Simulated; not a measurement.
## Single-point calculation of ZrO$_{2}$ (part 1 of 2)

System: ZrO$_{2}$ (Pca2₁, 48 atoms in the cell).
Method: DFT PBE, scalar-relativistic, plane waves, PAW, no spin polarisation.

The structure derives from an entry of the Crystallography Open Database.

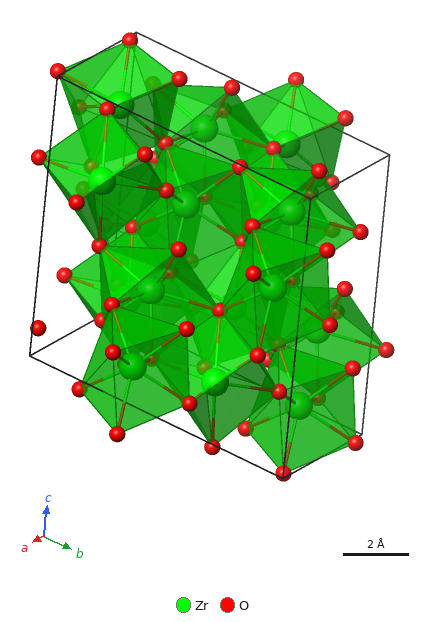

*The structure as given in the input (polyhedral view of the cell of the calculation, seen slightly off an axis; polyhedra are completed across the faces of the cell). An atom can appear more than once, as a periodic image.*

**Input file**
```yaml
crystal:
  lattice:
    - [-5.26, 5.068, 5.077]
    - [5.26, -5.068, 5.077]
    - [5.26, 5.068, -5.077]
  atoms:
    - { symbol: Zr, position: [0.7415, 0.36, 0.3515] }
    - { symbol: Zr, position: [0.2415, 0.86, 0.3515] }
    - { symbol: Zr, position: [0.2415, 0.36, 0.8515] }
    - { symbol: Zr, position: [0.7415, 0.86, 0.8515] }
    - { symbol: Zr, position: [0.2585, 0.14, 0.1485] }
    - { symbol: Zr, position: [0.7585, 0.64, 0.1485] }
    - { symbol: Zr, position: [0.7585, 0.14, 0.6485] }
    - { symbol: Zr, position: [0.2585, 0.64, 0.6485] }
    - { symbol: Zr, position: [0.0085, 0.11, 0.3685] }
    - { symbol: Zr, position: [0.5085, 0.61, 0.3685] }
    - { symbol: Zr, position: [0.5085, 0.11, 0.8685] }
    - { symbol: Zr, position: [0.0085, 0.61, 0.8685] }
    - { symbol: Zr, position: [0.9915, 0.39, 0.1315] }
    - { symbol: Zr, position: [0.4915, 0.89, 0.1315] }
    - { symbol: Zr, position: [0.4915, 0.39, 0.6315] }
    - { symbol: Zr, position: [0.9915, 0.89, 0.6315] }
    - { symbol: O, position: [0.913, 0.2665, 0.2855] }
    - { symbol: O, position: [0.413, 0.7665, 0.2855] }
    - { symbol: O, position: [0.413, 0.2665, 0.7855] }
    - { symbol: O, position: [0.913, 0.7665, 0.7855] }
    - { symbol: O, position: [0.231, 0.3775, 0.2145] }
    - { symbol: O, position: [0.731, 0.8775, 0.2145] }
    - { symbol: O, position: [0.731, 0.3775, 0.7145] }
    - { symbol: O, position: [0.231, 0.8775, 0.7145] }
    - { symbol: O, position: [0.981, 0.0165, 0.1035] }
    - { symbol: O, position: [0.481, 0.5165, 0.1035] }
    - { symbol: O, position: [0.481, 0.0165, 0.6035] }
    - { symbol: O, position: [0.981, 0.5165, 0.6035] }
    - { symbol: O, position: [0.663, 0.1275, 0.3965] }
    - { symbol: O, position: [0.163, 0.6275, 0.3965] }
    - { symbol: O, position: [0.163, 0.1275, 0.8965] }
    - { symbol: O, position: [0.663, 0.6275, 0.8965] }
    - { symbol: O, position: [0.7315, 0.3855, 0.117] }
    - { symbol: O, position: [0.2315, 0.8855, 0.117] }
    - { symbol: O, position: [0.2315, 0.3855, 0.617] }
    - { symbol: O, position: [0.7315, 0.8855, 0.617] }
    - { symbol: O, position: [0.5185, 0.3645, 0.383] }
    - { symbol: O, position: [0.0185, 0.8645, 0.383] }
    - { symbol: O, position: [0.0185, 0.3645, 0.883] }
    - { symbol: O, position: [0.5185, 0.8645, 0.883] }
    - { symbol: O, position: [0.2685, 0.1355, 0.404] }
    - { symbol: O, position: [0.7685, 0.6355, 0.404] }
    - { symbol: O, position: [0.7685, 0.1355, 0.904] }
    - { symbol: O, position: [0.2685, 0.6355, 0.904] }
    - { symbol: O, position: [0.4815, 0.1145, 0.096] }
    - { symbol: O, position: [0.9815, 0.6145, 0.096] }
    - { symbol: O, position: [0.9815, 0.1145, 0.596] }
    - { symbol: O, position: [0.4815, 0.6145, 0.596] }
basis:
  ecutwfc: 420
  fft_grid_basis: typed
kpoints:
  mp_grid: { grid: [2, 2, 2] }
hamiltonian:
  xc: pbe
  pseudopotentials: { kind: paw }
scf:
  occupations: { method: gaussian, width: 0.05 }
output:
  forces: true
  stress: false
  eigenvalues: true
  bader: false
  write_density: true
  volumetric_format: npy
```

Machine: 4 threads of Intel Xeon @ 2.50GHz (Skylake/Cascade Lake), 189 GiB of memory available, shared host.

Command:
```bash
dft run input.yaml --threads 4 --pin off --max-ram 10240MiB --backend cpu --events-out ev --progress --plain --runs-dir out
```

**Log**
```
Engine: dft, x86_64-unknown-linux-gnu
Pseudopotentials: kind: paw
Pseudopotential: Zr, paw, valence charge 12, recommended cutoff 420 eV (normal), Zr.paw
Pseudopotential: O, paw, valence charge 6, recommended cutoff 420 eV (normal), O.paw
Functional definition: PBE
  parameter kappa = 0.804
  parameter beta = 0.06672455060314922
  exchange = pbe_x(kappa = kappa, mu = beta*pi^2/3)
  correlation = pbe_c(beta = beta)
Crystal: 48 atoms, lattice volume = 541.364 Å³
Basis set: ecut = 420 eV, 10541 PW (Γ), exchange–correlation on 120×120×120 points (8 copies of the dense FFT grid, shifted against one another)
Bands: 240, of which v1, the nominal top of the filled ones, is band 192 counted from 1 (191 counted from 0)
Symmetry: 16 space group operations
Space group: Pca21 (ITA 29), of the structure as read, at distance tolerance 8.2e-5 Å
k-points: 5 of 8
Non-local potential: Zr, projectors of the file, l = 0: 3, l = 1: 2, l = 2: 2, l = 3: 2
Non-local potential: O, projectors of the file, l = 0: 2, l = 1: 2, l = 2: 1
PAW form: soft (Blöchl's): semilocal exchange-correlation on the pseudo side does not see the compensation charge
PAW one-centre angular grid: Zr, 590 points (default); XC on 64 Gauss nodes
PAW one-centre angular grid: O, 110 points (default); XC on 64 Gauss nodes
Initial density: superposition of atomic densities (neutral atoms: chi_scale 0, normalization atom), corrected by the library's trained network
Initial wavefunctions: pseudopotential atomic-orbital guess
Functional: x = pbe(κ = 0.804, μ = 0.2195149727645171), c = pbe(β = 0.06672455060314922)
SCF iter   1: F=—  HF=-85183.054477 eV  |F-HF|=—  |Δ(HF+E_count)|=         —  Δρ=4.30e-3  dr2=8.37e-2  ethr=1.77e-3  ⟨swp⟩=4.6  Hψ=4478  notcnv=0  defer=32
preconditioner: auto → Resta (q_TF=auto, 2.577 Å⁻¹)  ε∞=4.2  [insulator: Δε(μ)=3.931 eV  Ē_g=16.699 eV  σ=0.050 eV  W_gap=1.00  n_scr=148 (ndim 8)  ℏωp=29.9 eV  f_vac=0.004  D(μ)=0.00/eV (n_scr^D=0)  ε∞_Penn≈4.2]
SCF iter   2: F=—  HF=-85183.042356 eV  |F-HF|=—  |Δ(HF+E_count)|=   1.21e-2  Δρ=2.23e-3  dr2=9.88e-3  ethr=2.18e-5  ⟨swp⟩=2.0  Hψ=2332  notcnv=0  defer=45
SCF iter   3: F=—  HF=-85183.043369 eV  |F-HF|=—  |Δ(HF+E_count)|=   1.01e-3  Δρ=1.07e-3  dr2=3.16e-3  ethr=2.57e-6  ⟨swp⟩=2.0  Hψ=1562  notcnv=0  defer=2
automatic band count: iteration 3 solves 222 bands in place of 240: the levels show a gap, and the empty bands left out lie too high to hold charge; the band table lists the bands solved (type scf.n_extra_bands for more)
SCF iter   4: F=—  HF=-85183.044378 eV  |F-HF|=—  |Δ(HF+E_count)|=   1.01e-3  Δρ=4.78e-4  dr2=6.33e-4  ethr=8.22e-7  ⟨swp⟩=2.6  Hψ=1676  notcnv=0  defer=2
SCF iter   5: F=—  HF=-85183.044573 eV  |F-HF|=—  |Δ(HF+E_count)|=   1.95e-4  Δρ=1.03e-4  dr2=3.37e-5  ethr=1.65e-7  ⟨swp⟩=2.0  Hψ=1473  notcnv=0  defer=2
SCF iter   6: F=—  HF=-85183.043995 eV  |F-HF|=—  |Δ(HF+E_count)|=   5.78e-4  Δρ=2.27e-5  dr2=2.12e-6  ethr=8.77e-9  ⟨swp⟩=2.4  Hψ=1841  notcnv=0  defer=2
SCF iter   7: F=-85183.043995 eV  HF=-85183.043995 eV  |F-HF|=4.87e-8  |Δ(HF+E_count)|=   1.49e-7  Δρ=3.51e-6  dr2=3.40e-8  ethr=2.60e-11  ⟨swp⟩=8.0  Hψ=5115  notcnv=0
SCF 1 converged in 7 iterations: F = -85183.043995 eV  dr2 = 3.40e-8
  greatest PAW one-centre occupation: 0.995 electrons in one spin orbital (limit 2), on the Zr atom at site 15 (counted from 0), in its partial waves of l = 0
```

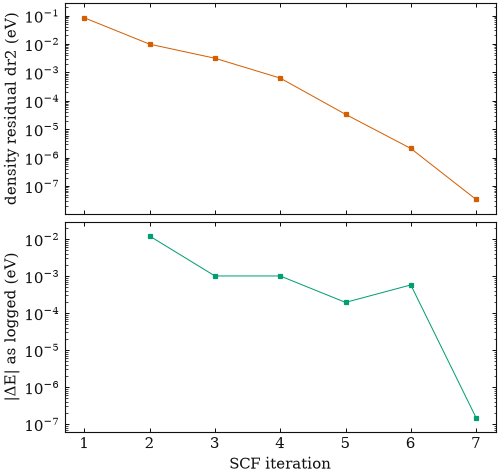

*Convergence of the self-consistent field: density residual dr2 and size of the energy change against the SCF iteration.*

The residual falls at every step.

```
SCF converged after 7 iterations
Free energy (F): -85183.043995 eV
Harris-Foulkes:  -85183.043995 eV  (|F-HF|=4.87e-8)
Internal energy: -85183.043995 eV  (E = F + TS)
E sigma→0 (E₀):  -85183.043995 eV
Fermi energy:    13.231377 eV
--- Per-component energies (eV) ---
  E_band       = -1182.456656
  E_kinetic    = 11014.353090
  E_local      = -18930.598677  (includes V_loc(G=0)·N_el)
  E_nonlocal   = 2743.629118
  E_hartree    = 6259.818053
  E_xc         = -4992.522184
  E_vxc        = -6126.537096  (∫ρ·V_xc dr)
  E_paw        = -52304.704565  (= ΣΔE_a)
  E_vpaw       = -2403.018981  (= ΣTr[D̂ρ^β])
  E_aug_tail   = 0.079522  (compensation charges beyond the density's cutoff)
  E_ewald      = -28973.098353
  E_smearing   = -0.000000  (= −TS)
  E_closure    = -0.000000  (closes the sum)
  Σ components = -85183.043995   (vs F -85183.043995, Δ=0.00e0)
--- Forces (eV/Å), atoms counted from 1 ---
  atom   1  Zr    -0.00444092     0.18116724     0.15126969
  atom   2  Zr    -0.00444092     0.18116724     0.15126969
  atom   3  Zr    -0.00444092     0.18116724     0.15126969
  atom   4  Zr    -0.00444092     0.18116724     0.15126969
  atom   5  Zr     0.00444092    -0.18116724     0.15126969
  atom   6  Zr     0.00444092    -0.18116724     0.15126969
  atom   7  Zr     0.00444092    -0.18116724     0.15126969
  atom   8  Zr     0.00444092    -0.18116724     0.15126969
  atom   9  Zr    -0.00444092    -0.18116724     0.15126969
  atom  10  Zr    -0.00444092    -0.18116724     0.15126969
  atom  11  Zr    -0.00444092    -0.18116724     0.15126969
  atom  12  Zr    -0.00444092    -0.18116724     0.15126969
  atom  13  Zr     0.00444092     0.18116724     0.15126969
  atom  14  Zr     0.00444092     0.18116724     0.15126969
  atom  15  Zr     0.00444092     0.18116724     0.15126969
  atom  16  Zr     0.00444092     0.18116724     0.15126969
  atom  17  O     -0.19063662     0.12545620    -0.03270312
  atom  18  O     -0.19063662     0.12545620    -0.03270312
  atom  19  O     -0.19063662     0.12545620    -0.03270312
  atom  20  O     -0.19063662     0.12545620    -0.03270312
  atom  21  O      0.19063662    -0.12545620    -0.03270312
  atom  22  O      0.19063662    -0.12545620    -0.03270312
  atom  23  O      0.19063662    -0.12545620    -0.03270312
  atom  24  O      0.19063662    -0.12545620    -0.03270312
  atom  25  O     -0.19063662    -0.12545620    -0.03270312
  atom  26  O     -0.19063662    -0.12545620    -0.03270312
  atom  27  O     -0.19063662    -0.12545620    -0.03270312
  atom  28  O     -0.19063662    -0.12545620    -0.03270312
  atom  29  O      0.19063662     0.12545620    -0.03270312
  atom  30  O      0.19063662     0.12545620    -0.03270312
  atom  31  O      0.19063662     0.12545620    -0.03270312
  atom  32  O      0.19063662     0.12545620    -0.03270312
  atom  33  O     -0.07453269    -0.00052016    -0.11855448
  atom  34  O     -0.07453269    -0.00052016    -0.11855448
  atom  35  O     -0.07453269    -0.00052016    -0.11855448
  atom  36  O     -0.07453269    -0.00052016    -0.11855448
  atom  37  O      0.07453269     0.00052016    -0.11855448
  atom  38  O      0.07453269     0.00052016    -0.11855448
  atom  39  O      0.07453269     0.00052016    -0.11855448
  atom  40  O      0.07453269     0.00052016    -0.11855448
  atom  41  O     -0.07453269     0.00052016    -0.11855448
  atom  42  O     -0.07453269     0.00052016    -0.11855448
  atom  43  O     -0.07453269     0.00052016    -0.11855448
  atom  44  O     -0.07453269     0.00052016    -0.11855448
  atom  45  O      0.07453269    -0.00052016    -0.11855448
  atom  46  O      0.07453269    -0.00052016    -0.11855448
  atom  47  O      0.07453269    -0.00052016    -0.11855448
  atom  48  O      0.07453269    -0.00052016    -0.11855448
  max |Σ_I F_I| component: 1.93e-4 eV/Å
--- Band table (eV; the first three rows and the last of 5) ---
  k-point 0: bands = ["-36.3172", "-36.2815", "-36.2815", "-36.2743", "-36.2743", "-36.2690", "-36.2690", "-36.2690", "-36.2690", "-36.2636", "-36.2636", "-36.2565", "-36.2565", "-36.2551", "-36.2538", "-36.2500", "-14.9393", "-14.9305", "-14.9158", "-14.8141", "-14.8141", "-14.7927", "-14.7927", "-14.7232", "-14.7232", "-14.7232", "-14.7232", "-14.7068", "-14.7068", "-14.6442", "-14.6442", "-14.5693", "-14.5693", "-14.5247", "-14.5247", "-14.4939", "-14.4885", "-14.4885", "-14.4885", "-14.4885",
      "-14.4287", "-14.4287", "-14.4193", "-14.3970", "-14.3808", "-14.3699", "-14.3699", "-14.3606", "-14.3370", "-14.3050", "-14.3050", "-14.2593", "-14.2593", "-14.2593", "-14.2593", "-14.2562", "-14.2562", "-14.2338", "-14.2338", "-14.2314", "-14.2314", "-14.2095", "-14.1927", "-14.1814", "-6.4863", "-5.5995", "-5.5995", "-5.4467", "-5.4467", "-5.3829", "-5.3398", "-5.3398", "-5.3398", "-5.3398", "-5.2483", "-5.2322", "-5.1670", "-5.1670", "-5.0918", "-5.0918",
      "-4.7908", "-4.7908", "-4.7528", "-4.7528", "-4.6157", "-4.6157", "-4.6157", "-4.6157", "-4.5065", "-4.5065", "-4.4554", "-4.4554", "-4.4481", "-4.4431", "-4.4040", "-4.2123", "6.0475", "6.1643", "6.2773", "6.5967", "6.5967", "6.6287", "6.6942", "6.6942", "6.8169", "6.8640", "7.0506", "7.0506", "7.0730", "7.0730", "7.0730", "7.0730", "7.0782", "7.0782", "7.2045", "7.2045", "7.4328", "7.4328", "7.6211", "7.6211",
      "7.6211", "7.6211", "7.7040", "7.7040", "8.0545", "8.0545", "8.1764", "8.1764", "8.2488", "8.2488", "8.2488", "8.2488", "8.2873", "8.2956", "8.3937", "8.4693", "8.4693", "8.5093", "8.5903", "8.5903", "8.6404", "8.6404", "8.8117", "8.8558", "8.8558", "8.9276", "9.0717", "9.0717", "9.0717", "9.0717", "9.1397", "9.1397", "9.2399", "9.2399", "9.2597", "9.2632", "9.3882", "9.6461", "9.6461", "9.7243",
      "9.7243", "9.7432", "9.7690", "9.7690", "9.8159", "9.8159", "9.9069", "9.9069", "9.9069", "9.9069", "9.9091", "10.0640", "10.1767", "10.2892", "10.2892", "10.3343", "10.3343", "10.3535", "10.5009", "10.5379", "10.5379", "10.5720", "10.5720", "10.5720", "10.5720", "10.7930", "10.7930", "10.9073", "10.9073", "10.9907", "11.1510", "11.2908", "15.2683", "15.2683", "15.5101", "15.5101", "15.5607", "15.5607", "15.6849", "15.7233",
      "15.7555", "15.7555", "15.8030", "15.8030", "15.8030", "15.8030", "15.9244", "16.2308", "16.2524", "16.2524", "16.2615", "16.4693", "16.5463", "16.5463", "16.7172", "16.7177", "16.7177", "16.7177", "16.7177", "16.8250", "16.8250", "16.8717"]
```

Run time: the run behind this (48 atoms in its input) took 20 s of wall time on 4 threads of Intel Xeon at 2.5 GHz (Skylake/Cascade Lake). The machine was shared, and the program was a development build.
